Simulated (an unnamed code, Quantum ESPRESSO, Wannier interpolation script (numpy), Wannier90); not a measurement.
# FeNi: intrinsic Hall effects, part 3 of 3

Aim: the intrinsic anomalous Hall and Nernst conductivities of FeNi, and how far they are converged.

Quantum ESPRESSO and Wannier90; PBE, plane waves, spinors with spin–orbit coupling; Wannier interpolation.

So far. Step 2 (SCF on spinors): The run ends ferromagnetic, in the typed pattern.

### 9. Interpolation on dense meshes

Level of this step: Wannier interpolation of PBE plane-wave DFT on spinors with spin-orbit coupling, PseudoDojo norm-conserving fully relativistic potentials; rigid bands, intrinsic parts; majority spin along the axis (Wannier interpolation script (numpy)).

Now the model is summed over the zone. Several meshes show the convergence; the finer ones use the symmetry of the state to skip equivalent points.

A script takes Wannier90's subspace and gauge as they are, with no iterations of its own, and reads the exact spin matrices. Pairs of states closer than 0.02 eV are damped in the spin and orbital sums (the key broadening serves the optics alone). Meshes are rounded to multiples of the Wannier mesh, and the results are averaged over the point group, which imposes its zeros and equalities. Vectors are given as (σ_yz, σ_zx, σ_xy). The axis is that of the majority spin, which the programs print as a positive magnetization (up less down electrons); the magnetic moment of electrons points against their spin, so papers that count along it give the other sign.

Contents of berry.in:

```
seed = w
model = wannier90
reduce_mesh = true
fermi_energy = 18.07110
temperature = 200
threads = 2
electrons = 18
moments = 0.000 0.000 2.784  0.000 0.000 0.696
meshes = 20 20 16  45 45 36  70 70 56
outer_window = 9.06 70.14
frozen_window = 9.06 21.07
broadening = 0.1
plane = -0.0 -0.5 -0.5  0 1 0  0 0 1
plane_points = 61
node_window = 0.2
node_mesh = 14
```

Command:

```sh
$ python berry.py berry.in
```

The log of the run:

```text
Wannier interpolation of Berry-phase quantities

 bands 74, functions 36, k-points 100 (5 5 4), neighbours 6
 states in the outer window: 64 to 73; frozen: 20 to 24
 subspace: Omega_I = 18.6431 A^2 [...]; least singular value of the projections 2.65e-01; [...]; share on the trial orbitals 0.9797
 total spread 34.2898 A^2
   n      centre (A)                     spread (A^2)
   1    0.0000    0.0000    0.0000     1.6032
   2    0.0000    0.0000    0.0000     1.6218
   3    0.0000    0.0000    0.0000     1.5464
   4    0.0000    0.0000    0.0000     1.5758
   5    0.0000    0.0000    0.0000     1.5047
   6    0.0000    0.0000    0.0000     1.5453
[...]
sums are averaged over 16 operations of the point group (8 with time reversal)
 Fermi level of the model for 18 electrons at 200 K: 18.0684 eV (-3 meV from the typed one)
 model ready after 15 s

 anomalous Hall conductivity at the Fermi level (S/cm)
   mesh            T = 0: yz          zx          xy    |  T: yz          zx          xy       seconds   points summed
   20   20   16          0.0         0.0      -117.9  |         0.0         0.0      -124.5      16.3      6400
   45   45   36          0.0         0.0      -138.5  |         0.0         0.0      -140.8      19.3      7500
   70   70   56          0.0         0.0      -342.4  |         0.0         0.0      -160.4      72.5     28800
 mesh 20 20 16: spin Hall z:xy x:yz y:zx     107.5     221.0     234.1; orbital    1289.1    1755.9    1523.8; Nernst   0.000   0.000   0.140
 mesh 45 45 36: spin Hall z:xy x:yz y:zx     115.8     182.3     184.7; orbital    1260.6    1809.4    1519.3; Nernst   0.000   0.000  -0.497
 mesh 70 70 56: spin Hall z:xy x:yz y:zx     109.1     313.2     188.7; orbital    1288.7    1786.6    1526.8; Nernst   0.000   0.000  -0.044
 largest part removed by the averaging on the shifted mesh 20 20 16 (noise of model and mesh): ahc 28, shc 139, ohc 43

 at the Fermi level, T = 200 K: states below 18.000, density of states 1.324 /eV a cell
 anomalous Nernst conductivity yz zx xy (A/(m K)):     0.000     0.000    -0.044
 plasma energies xx yy zz (eV):    6.649    6.649    6.139
 spin moment of the model (muB):    0.000    0.000    3.358
 orbital moment about the atoms (muB):   0.0000   0.0000   0.1082
 spin Hall conductivity ((hbar/e) S/cm); rows current, columns field
   x         0.0        0.0        0.0
             0.0        0.0      313.2
             0.0     -188.7        0.0
   y         0.0        0.0     -313.2
             0.0        0.0        0.0
           188.7        0.0        0.0
   z         0.0      109.1        0.0
          -109.1        0.0        0.0
             0.0        0.0        0.0
 orbital (atom-centred) Hall conductivity ((hbar/e) S/cm); rows current, columns field
   x         0.0        0.0        0.0
             0.0        0.0     1786.6
             0.0    -1526.8        0.0
   y         0.0        0.0    -1786.6
             0.0        0.0        0.0
          1526.8        0.0        0.0
   z         0.0     1288.7        0.0
         -1288.7        0.0        0.0
             0.0        0.0        0.0
[...]
curvature map on 61 x 61 points: largest |Omega| x y z (A^2)        0.0        1.4      419.2

 touching points of neighbouring bands within 0.2 eV: 6 found (12 s; the search isn't exhaustive)
    k (fractional)              lower band  E-EF (eV)  Chern number
  -0.2597   0.2323   0.0000       18       0.173 line or unresolved
   0.2323  -0.2597   0.0000       18       0.173 line or unresolved
   0.2520   0.2365   0.0000       18       0.167 line or unresolved
   0.2431   0.2437   0.0000       18       0.165 line or unresolved
  -0.2452  -0.2418   0.0000       18       0.165 line or unresolved
  -0.2418  -0.2452   0.0000       18       0.165 line or unresolved

 done after 146 s
```

It took 2.4 min on 2 threads of Arm Neoverse N1, shared host; peak memory 0.45 GiB; 4.4 min of CPU time.

The model follows the run's bands within 1.5 eV of the Fermi energy to 23 meV r.m.s. and 252 meV at worst, inside the 50 and 400 meV that were set as limits.

On the meshes from coarse to fine the Hall conductivity along the spin axis at 200 K reads -124, -141 and -160 S/cm. The last step changes it by about 12 %, so the sum is not converged.

On the meshes from coarse to fine the spin Hall component z:xy at 200 K reads 108, 116 and 109 (hbar/e) S/cm. The last step changes it by about 6 %.

T = 200 K, mesh [70, 70, 56]. Anomalous Hall conductivity, xy against shift of the Fermi energy, zero at the neutral filling:

```csv
shift of the Fermi energy (eV),"anomalous Hall conductivity, xy (S/cm)"
-1.50,-131
-1.25,-126
-1.00,-2986
-0.75,-546
-0.50,-746
-0.25,-302
0.00,-160
0.25,-35.8
0.50,308
0.75,570
1.00,-339
1.25,379
1.50,156
```

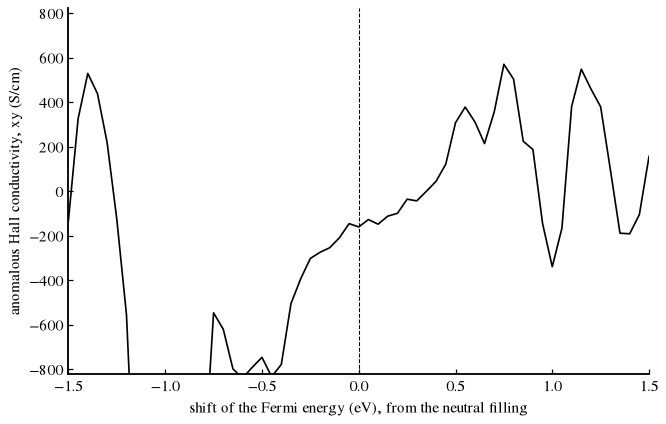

Anomalous Hall conductivity, xy against shift of the Fermi energy.

T = 200 K, mesh [70, 70, 56]. Table of spin Hall conductivity, z:xy by shift of the Fermi energy, zero at the neutral filling:

```csv
shift of the Fermi energy (eV),"spin Hall conductivity, z:xy ((hbar/e) S/cm)"
-1.4,148
-1.2,651
-1.0,639
-0.8,658
-0.6,241
-0.4,128
-0.2,130
0.0,109
0.2,82.5
0.4,80.3
0.6,215
0.8,335
1.0,-88.1
1.2,249
1.4,-59.4
```

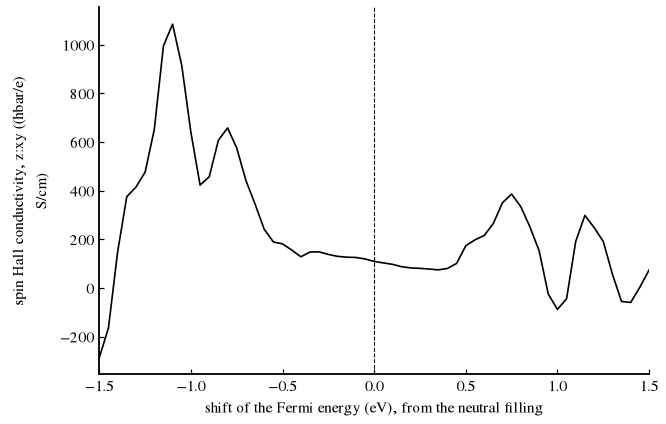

Spin Hall conductivity, z:xy, plotted against shift of the Fermi energy.

The orbital current is built from atom-centred L of all projected shells; its size, and at times its sign, hang on that choice and on the model.

T = 200 K, mesh [70, 70, 56]. Orbital Hall conductivity, z:xy against shift of the Fermi energy, zero at the neutral filling:

```csv
shift of the Fermi energy (eV),"orbital Hall conductivity, z:xy ((hbar/e) S/cm)"
-1.4,3308
-1.2,3050
-1.0,1849
-0.8,887
-0.6,260
-0.4,837
-0.2,1012
0.0,1289
0.2,1457
0.4,1578
0.6,2099
0.8,1786
1.0,1563
1.2,1175
1.4,1039
```

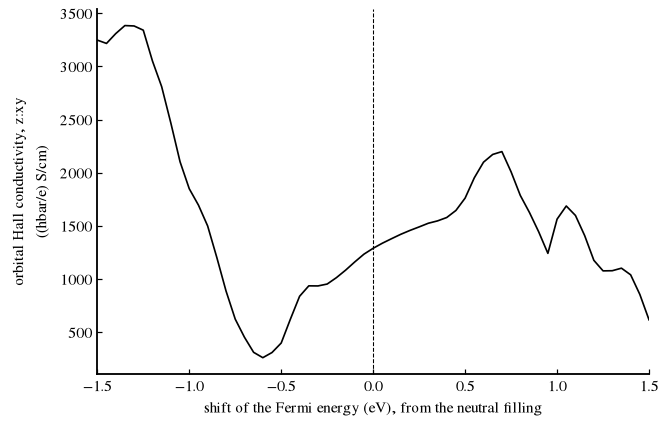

Orbital Hall conductivity, z:xy, plotted against shift of the Fermi energy.

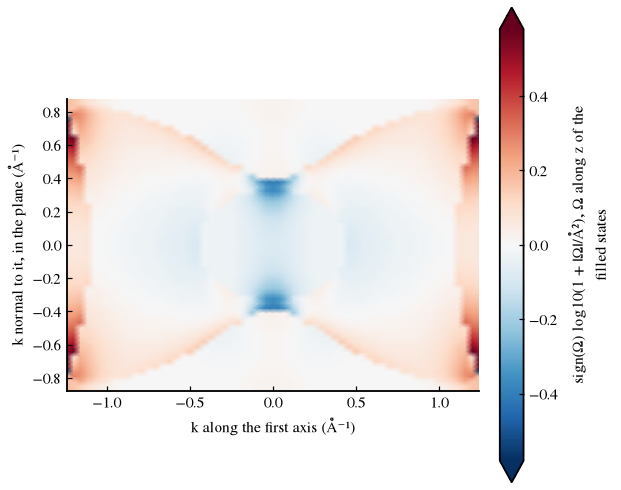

Sign(Ω) log10(1 + |Ω|/Å²), Ω along z of the filled states over k along [0.0, 1.0, 0.0] and k along [0.0, 0.0, 1.0].

Touching points found near the Fermi energy:

```csv
k1,k2,k3,lower band of the model,E - EF (eV),Chern number (0: line or unresolved)
-0.2597,0.2323,0,18,0.173,0
0.2323,-0.2597,0,18,0.173,0
0.252,0.2365,0,18,0.167,0
0.2431,0.2437,0,18,0.165,0
-0.2452,-0.2418,0,18,0.165,0
-0.2418,-0.2452,0,18,0.165,0
```

Lorentzian half width 0.1 eV; sound only where both levels lie in the frozen window. Table of interband conductivity by photon energy:

```csv
photon energy (eV),Re xx = Re yy (S/cm),Re zz (S/cm),Re xy (S/cm),Im xy (S/cm)
0.000,1616,2918,-138,0
0.500,1187,1008,-130,0
1.000,4493,3528,-182,-2
1.500,7447,6151,-148,-234
2.000,6118,6341,-25,-138
2.500,5762,8110,-27,-161
3.000,5741,5569,-37,-108
3.500,5443,4372,15,-126
4.000,4505,3783,64,-114
4.500,3193,3553,65,-68
5.000,3812,3979,68,-68
5.500,3168,3373,82,-42
6.000,3619,3384,94,5
```

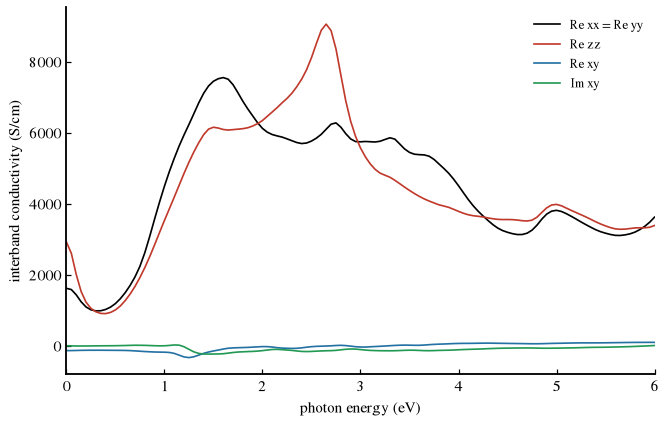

Interband conductivity against photon energy.

### 10. Spin Hall conductivity by postw90

postw90 gives one component by its own formula, as a check of size and sign.

Contents of w.win:

```
(the same file with)
berry = true
berry_task = shc
shc_method = qiao
berry_kmesh = 15 15 12
shc_alpha = 1
shc_beta = 2
shc_gamma = 3
kubo_adpt_smr = false
kubo_smr_fixed_en_width = 0.1
fermi_energy_min = 17.0711
fermi_energy_max = 19.0711
fermi_energy_step = 0.1
```

Command:

```sh
$ OMP_NUM_THREADS=1 mpirun -n 2 postw90.x w > shc.out
```

The log of the run:

```text
[excerpt: banners, tables of k-points and intermediate centres left out]
                                    SYSTEM
                                    ------
                              Lattice Vectors (Ang)
                    a_1     2.533000   0.000000   0.000000
                    a_2     0.000000   2.533000   0.000000
                    a_3     0.000000   0.000000   3.582000
                   Unit Cell Volume:      22.98243  (Ang^3)
                        Reciprocal-Space Vectors (Ang^-1)
                    b_1     2.480531   0.000000   0.000000
                    b_2     0.000000   2.480531   0.000000
                    b_3     0.000000   0.000000   1.754100
 *----------------------------------------------------------------------------*
 |   Site       Fractional Coordinate          Cartesian Coordinate (Ang)     |
 +----------------------------------------------------------------------------+
 | fe   1   0.00000   0.00000   0.00000   |    0.00000   0.00000   0.00000    |
 | ni   1   0.50000   0.50000   0.50000   |    1.26650   1.26650   1.79100    |
 *----------------------------------------------------------------------------*
 *-------------------------------- POSTW90 -----------------------------------*
 |  Number of Wannier Functions               :                36             |
 |  Number of electrons per state             :                 1             |
 |  Scissor shift applied to conduction bands :             0.000             |
 |  Number of valence bands                   :       not defined             |
 |  Fermi energy     :      21 steps from   17.071 to   19.071 eV             |
 |  Output verbosity (1=low, 5=high)          :                 1             |
 |  Timing Level (1=low, 5=high)              :                 1             |
[... cut ...]
 +----------------------------------------------------------------------------+
 | Completeness relation is fully satisfied [Eq. (B1), PRB 56, 12847 (1997)]  |
 +----------------------------------------------------------------------------+
 |                  b_k Vectors (Ang^-1) and Weights (Ang^2)                  |
 |                  ----------------------------------------                  |
 |            No.         b_k(x)      b_k(y)      b_k(z)        w_b           |
 |            ---        --------------------------------     --------        |
 +----------------------------------------------------------------------------+
 |                           b_k Directions (Ang^-1)                          |
 |                           -----------------------                          |
 |            No.           x           y           z                         |
 |            ---        --------------------------------                     |
 +----------------------------------------------------------------------------+
 Reading restart information from file w.chk :
 written on   at 20:01:33 ... done
 Reading overlaps from w.mmn in get_AA_R
 Reading spin matrices from w.spn in get_SS_R : Created
 Reading spin matrices from w.spn in get_SHC_R : Created
 Reading overlaps from w.mmn in get_SHC_R
 Properties calculated in module  b e r r y
   * Spin Hall Conductivity
     Qiao's SHC (Phys.Rev.B 98.214402)
     Fermi energy scan
 Calculation started
   k-points       wall      diff
 Interpolation grid: 15 15 12
 Using fixed smearing
       fixed smearing width    0.100 eV
 Output data files related to Spin Hall conductivity:
   * w-shc-fermiscan.dat
 All done: postw90 exiting
```

T = 0 K, mesh [15, 15, 12]. The spin Hall conductivity, z:xy by shift of the Fermi energy, zero at the Fermi energy typed for the model:

```csv
shift of the Fermi energy (eV),"spin Hall conductivity, z:xy ((hbar/e) S/cm)"
-1.000,218
-0.900,187
-0.800,306
-0.700,188
-0.600,128
-0.500,144
-0.400,97.7
-0.300,61.4
-0.200,93.8
-0.100,70.9
0.000,59.9
0.100,55.8
0.200,43.2
0.300,53.8
0.400,60.9
0.500,90.1
0.600,129
0.700,326
0.800,91.9
0.900,155
1.000,72.5
```

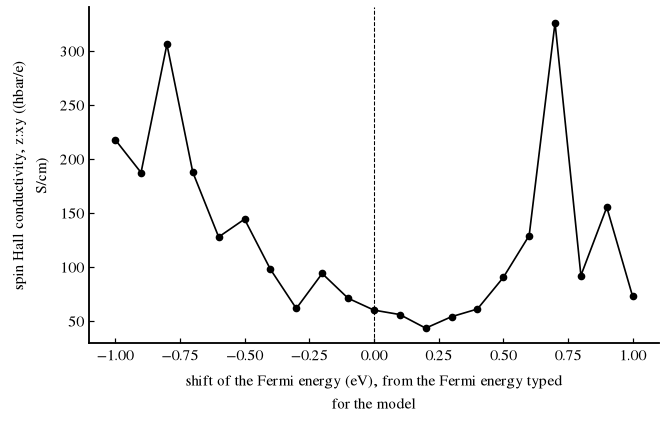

Spin Hall conductivity, z:xy, plotted against shift of the Fermi energy.

The scan is centred on the Fermi energy typed for the model. At zero temperature and on this coarse mesh it is a rough check: at zero shift it gives 59.9, and the dense sum at 200 K gave 109 for this component. The two also damp close pairs of states differently (0.1 and 0.02 eV), which matters where spin–orbit splittings are that small.

### 11. Summary of results

- state: ferromagnetic
- anomalous Hall conductivity at 200 K (yz, zx, xy): 0, 0, -160 S/cm
- anomalous Nernst conductivity at 200 K: 0, 0, -0.04 A/(m K), in doubt
- spin Hall conductivity z:xy (spin:current,field) at 200 K: 109 (hbar/e) S/cm
- Wannier functions: 36, miss along the path 23 meV r.m.s. near the Fermi energy

**Reading.** At 200 K the intrinsic Hall conductivity along the spin axis is -160 S/cm (in doubt, see below). The spin Hall conductivity z:xy is 109 (hbar/e) S/cm (in doubt, see below). Within ±1.0 eV this spin Hall component is largest in size, about 658, with the Fermi energy shifted by -0.80 eV, and it changes sign in that range; away from zero shift the mesh wasn't checked. In doubt: the Hall value (not converged in the mesh), the Nernst value (not converged in the mesh) and the spin Hall value (on the coarsest mesh the averaging over the point group removed a part that isn't small against it). A shift of the Fermi energy by ±0.1 eV moves the largest component between -210 and -127 S/cm. The curvature is concentrated in small spots (up to 419 Å² on the map), which is why the sums need dense meshes. In the results only the spin Hall component with the spin along the moments is given; where spin–orbit splittings are small, it also hangs on the damping of close pairs (0.02 eV here). Only the intrinsic part is computed; wherever there are carriers, scattering adds side-jump and skew parts of either sign. The typed magnetic state was kept; it was not shown to be the lowest, and a real sample may order otherwise.

[Logs and program files are shortened in this print: banners, set-up blocks, solver, clock and traceback lines can be left out without a mark of their own.]

[Logs are printed without paths, hosts, clocks, repeated set-up lines and the standing remarks that a program may print on its own settings, such as how far it seeks lower states.]

[Hosts, paths, dates, database ids (printed as entryN), source tags and the programs' standing remarks are cut or masked in the printed files.]

[Where a cell is said to come from a database of computed structures, the database is the Materials Project.]

[Lattice constants of own cells that a recipe calls measured were typed without a cited source.]

[This study's Quantum ESPRESSO runs used version 7.5.]
